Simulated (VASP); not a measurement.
## Shielding tensors and field gradients of AlHO2 (Bohmite)

Wanted: the shieldings and field gradients at the nuclei of AlHO2 (Bohmite). The cell has space group Cmc2_1. The start is a cell from a database of measured crystal structures.

Method: LDA; plane waves and PAW (Al, O, H), in the first sound run; inputs show where later runs differ, in VASP 6.6.1.

### 1. The starting structure

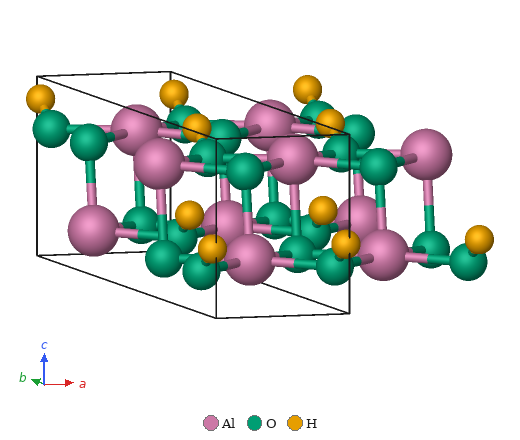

Start, viewed slightly off an axis; aluminium pink, oxygen teal, hydrogen orange. 2×1×1 cells are drawn. This picture shows the conventional cell, with its axes. Some periodic images of atoms are drawn too.

Coordinates:

```
Al O H
1.0
     1.43800   -6.12000    0.00000
     1.43800    6.12000    0.00000
     0.00000    0.00000    3.70900
Al O H
2 4 2
Direct
  0.68340 0.31660 0.75000
  0.31660 0.68340 0.25000
  0.08180 0.91820 0.73440
  0.91820 0.08180 0.23440
  0.29010 0.70990 0.73130
  0.70990 0.29010 0.23130
  0.02020 0.97980 0.88040
  0.97980 0.02020 0.38040
```

### 2. Ground state

Linear response needs an insulator, so the gap is checked first.

INCAR

```
SYSTEM = AlHO2
PREC = Accurate
ENCUT = 520
EDIFF = 1E-07
NELM = 100
ISMEAR = 0
SIGMA = 0.01
LREAL = .FALSE.
ALGO = Normal
GGA = CA
NBANDS = 24
LORBIT = 11
LWAVE = .FALSE.
LCHARG = .FALSE.
KPAR = 4
```

POSCAR

```
AlHO2
1.0
    1.4380000000     -6.1200000000      0.0000000000
    1.4380000000      6.1200000000      0.0000000000
    0.0000000000      0.0000000000      3.7090000000
Al O H
2 4 2
Direct
    0.6834000000      0.3166000000      0.7500000000
    0.3166000000      0.6834000000      0.2500000000
    0.0818000000      0.9182000000      0.7344000000
    0.9182000000      0.0818000000      0.2344000000
    0.2901000000      0.7099000000      0.7313000000
    0.7099000000      0.2901000000      0.2313000000
    0.0202000000      0.9798000000      0.8804000000
    0.9798000000      0.0202000000      0.3804000000
```

KPOINTS

```
Automatic mesh
0
Gamma
7 7 5
0 0 0
```

The projector-augmented-wave data sets are Al, O and H (PBE family, release 64).

On the command line:

```console
mpirun -np 4 vasp_std
```

The program printed:

```text
[banner, memory and clock lines left out]
running    4 mpi-ranks, on    1 nodes
 distrk:  each k-point on    1 cores,    4 groups
 distr:  one band on    1 cores,    1 groups

 POSCAR found type information on POSCAR AlO H
 POSCAR found :  3 types and       8 ions
|                                                                             |
|               ----> ADVICE to this user running VASP <----                  |
|                                                                             |
|     You enforced a specific xc type in the INCAR file but a different       |
|     [... a line on the potential file left out ...]
|     I HOPE YOU KNOW WHAT YOU ARE DOING!                                     |
|                                                                             |

 LDA part: xc-table for (Slater(with rela. corr.)+CA(PZ))
 , standard interpolation
 POSCAR, INCAR and KPOINTS ok, starting setup
 FFT: planning ... GRIDC
 FFT: planning ... GRID_SOFT
 FFT: planning ... GRID
 WAVECAR not read
 entering main loop
       N       E                     dE             d eps       ncg     rms          rms(c)
DAV:   1     0.141297077865E+03    0.14130E+03   -0.16726E+04  2304   0.125E+03
DAV:   2    -0.540274741756E+02   -0.19532E+03   -0.18726E+03  3128   0.274E+02
DAV:   3    -0.626631822253E+02   -0.86357E+01   -0.86025E+01  3064   0.589E+01
DAV:   4    -0.627364655938E+02   -0.73283E-01   -0.73272E-01  2688   0.627E+00
DAV:   5    -0.627374528543E+02   -0.98726E-03   -0.98721E-03  3072   0.725E-01    0.139E+01
DAV:   6    -0.572383115055E+02    0.54991E+01   -0.17284E+01  3016   0.270E+01    0.468E+00
DAV:   7    -0.570813103416E+02    0.15700E+00   -0.61609E-01  2992   0.517E+00    0.278E+00
DAV:   8    -0.569782105620E+02    0.10310E+00   -0.10503E-01  3008   0.324E+00    0.577E-01
DAV:   9    -0.569719305145E+02    0.62800E-02   -0.20860E-02  3040   0.128E+00    0.214E-01
DAV:  10    -0.569720238548E+02   -0.93340E-04   -0.25189E-03  2656   0.360E-01    0.104E-01
DAV:  11    -0.569719517727E+02    0.72082E-04   -0.65026E-04  3040   0.177E-01    0.304E-02
DAV:  12    -0.569719429495E+02    0.88231E-05   -0.10896E-04  2904   0.967E-02    0.176E-02
DAV:  13    -0.569719390125E+02    0.39370E-05   -0.26924E-05  3008   0.439E-02    0.984E-03
DAV:  14    -0.569719375724E+02    0.14401E-05   -0.50743E-06  2792   0.175E-02    0.344E-03
DAV:  15    -0.569719375701E+02    0.23038E-08   -0.51972E-07  2784   0.549E-03
   1 F= -.56971938E+02 E0= -.56971938E+02  d E =-.764835E-95
```

It took 15 s on 4 MPI ranks of Intel Xeon 6975P-C (Granite Rapids), shared host; peak memory 0.88 GiB; 58 s of CPU time.

The logs omit lines about the potential files and the build; timing stands in the text.

From OUTCAR (step 2):

```text
ion  position               nearest neighbor table
   1  0.683  0.317  0.750-   6 1.81   3 1.90   3 1.90   5 1.94   5 1.94   6 1.95   2 2.86   2 2.86
                             2 2.86   2 2.86
   2  0.317  0.683  0.250-   5 1.81   4 1.90   4 1.90   6 1.94   6 1.94   5 1.95   1 2.86   1 2.86
                             1 2.86   1 2.86
   3  0.082  0.918  0.734-   7 0.93   1 1.90   1 1.90
   4  0.918  0.082  0.234-   8 0.93   2 1.90   2 1.90
   5  0.290  0.710  0.731-   2 1.81   1 1.94   1 1.94   2 1.95
   6  0.710  0.290  0.231-   1 1.81   2 1.94   2 1.94   1 1.95
   7  0.020  0.980  0.880-   3 0.93
   8  0.980  0.020  0.380-   4 0.93

  LATTYP: Found a base centered orthorhombic cell.
 ALAT       =     2.8760000000
 B/A-ratio  =     4.2559109875
 C/A-ratio  =     1.2896383866

 Subroutine GETGRP returns: Found  4 space group operations
 (whereof  2 operations were pure point group operations)

The static configuration has the point symmetry C_1h.
 The point group associated with its full space group is C_2v.

 Found     48 irreducible k-points:

   k-points           NKPTS =     48   k-points in BZ     NKDIM =     48   number of bands    NBANDS=     24

   dimension x,y,z NGX =    48 NGY =   48 NGZ =   28
   dimension x,y,z NGXF=    96 NGYF=   96 NGZF=   56

   ENCUT  =  520.0 eV  38.22 Ry    6.18 a.u.  11.69 11.69  6.90*2*pi/ulx,y,z

   NELECT =      32.0000    total number of electrons

 k-points in reciprocal lattice and weights: Automatic mesh
   0.00000000  0.00000000  0.00000000       0.004
   0.14285714 -0.00000000  0.00000000       0.016
   0.28571429 -0.00000000  0.00000000       0.016
   0.42857143 -0.00000000  0.00000000       0.016
   0.14285714  0.14285714  0.00000000       0.008
   0.28571429  0.14285714  0.00000000       0.016
   0.42857143  0.14285714  0.00000000       0.016
  -0.42857143  0.14285714  0.00000000       0.016
  -0.28571429  0.14285714  0.00000000       0.016
[...]
0.42857143  0.42857143  0.40000000       0.016
  -0.42857143  0.42857143  0.40000000       0.016

 average (electrostatic) potential at core
       1 -73.8071       2 -73.8071       3 -70.5318       4 -70.5318       5 -69.6691
       6 -69.6691       7 -34.5089       8 -34.5089

 E-fermi :   3.2290

 k-point     1 :       0.0000    0.0000    0.0000
  band No.  band energies     occupation
    ...
     12       1.1603      2.00000
     13       1.8360      2.00000
     14       2.2367      2.00000
     15       2.4930      2.00000
     16       3.0797      2.00000
     17       8.3790      0.00000
     18      11.8419      0.00000
     19      12.2446      0.00000
     20      12.8266      0.00000
     21      14.6261      0.00000
    ...

 k-point     2 :       0.1429   -0.0000    0.0000
  band No.  band energies     occupation
    ...
     12       1.1248      2.00000
     13       1.3845      2.00000
     14       2.2796      2.00000
     15       2.3068      2.00000
     16       2.5027      2.00000
     17       9.1526      0.00000
     18      12.3212      0.00000
     19      12.8319      0.00000
     20      13.1757      0.00000
     21      14.9816      0.00000
    ...

 k-point     3 :       0.2857   -0.0000    0.0000
  band No.  band energies     occupation
    ...
     12       0.8201      2.00000
     13       1.0837      2.00000
     14       1.8460      2.00000
     15       1.9897      2.00000
     16       2.2888      2.00000
     17      10.6077      0.00000
     18      12.8602      0.00000
     19      13.4148      0.00000
     20      13.8699      0.00000
     21      14.7567      0.00000
    ...

  Total       -2.0436431      1.9798585      1.6056490      0.0000000      0.0000000      0.0000000
  in kB      -50.1554931     48.5900776     39.4061549      0.0000000      0.0000000      0.0000000
  external PRESSURE =      12.6135798 kB  Pullay stress =       0.0000000 kB

  energy-cutoff  :      520.00
  volume of cell :       65.28
      direct lattice vectors                 reciprocal lattice vectors
     1.438000000 -6.120000000  0.000000000     0.347705146 -0.081699346  0.000000000
     1.438000000  6.120000000  0.000000000     0.347705146  0.081699346  0.000000000
     0.000000000  0.000000000  3.709000000     0.000000000  0.000000000  0.269614451

 POSITION                                       TOTAL-FORCE (eV/Angst)
 -----------------------------------------------------------------------------------
      1.43800     -2.24482      2.78175         0.000000      0.446462     -0.909779
      1.43800      2.24482      0.92725         0.000000     -0.446462     -0.909779
      1.43800      5.11877      2.72389         0.000000     -3.123711     -2.311520
      1.43800     -5.11877      0.86939         0.000000      3.123711     -2.311520
      1.43800      2.56918      2.71239         0.000000      0.349870      0.906177
      1.43800     -2.56918      0.85789         0.000000     -0.349870      0.906177
      1.43800      5.87275      3.26540         0.000000      2.854340      2.315122
      1.43800     -5.87275      1.41090         0.000000     -2.854340      2.315122
 -----------------------------------------------------------------------------------
    total drift:                               -0.000001     -0.000000      0.000539

  FREE ENERGIE OF THE ION-ELECTRON SYSTEM (eV)
  ---------------------------------------------------
  free  energy   TOTEN  =       -56.9719375701 eV

  energy  without entropy=      -56.9719375701  energy(sigma->0) =      -56.97193757

 total charge
# of ion       s       p       d       tot
------------------------------------------
    1        0.305   0.404   0.000   0.709
    2        0.305   0.404   0.000   0.709
    3        1.540   3.681   0.000   5.221
    4        1.540   3.681   0.000   5.221
    5        1.536   3.620   0.000   5.156
    6        1.536   3.620   0.000   5.156
    7        0.644   0.175   0.000   0.819
    8        0.644   0.175   0.000   0.819
--------------------------------------------------
tot          8.050  15.760   0.000  23.810

[... 3 further parts left out ...]
```

The gap is read on the k-mesh alone, so it is an upper bound where the band edges lie off the mesh. The PAW data sets were made with PBE, though LDA sets exist; this is a small mismatch.

A gap read on the k-mesh alone can miss the band edges.

Numbers from this step:

```yaml
free_energy_toten: -56.9719 eV
fermi_energy: 3.229 eV
pressure: 1.261 GPa
gap_on_the_k_mesh: 5.295 eV
least_direct_gap_on_the_k_mesh: 5.299 eV
```

The cell has a gap of 5.29 eV on this mesh. Forces of up to 3.9 eV/Å remain in these settings, which points to faulty coordinates in the entry.

(Continued in part 2 of 3.)

[Lines on the potential files, build, host, timing and source positions are cut from VASP's logs without a mark.]

[Logs are printed without paths, hosts, clocks, repeated set-up lines and the standing remarks that a program may print on its own settings, such as how far it seeks lower states.]

[Hosts, paths, dates, database ids (printed as entryN), source tags and the programs' standing remarks are cut or masked in the printed files.]
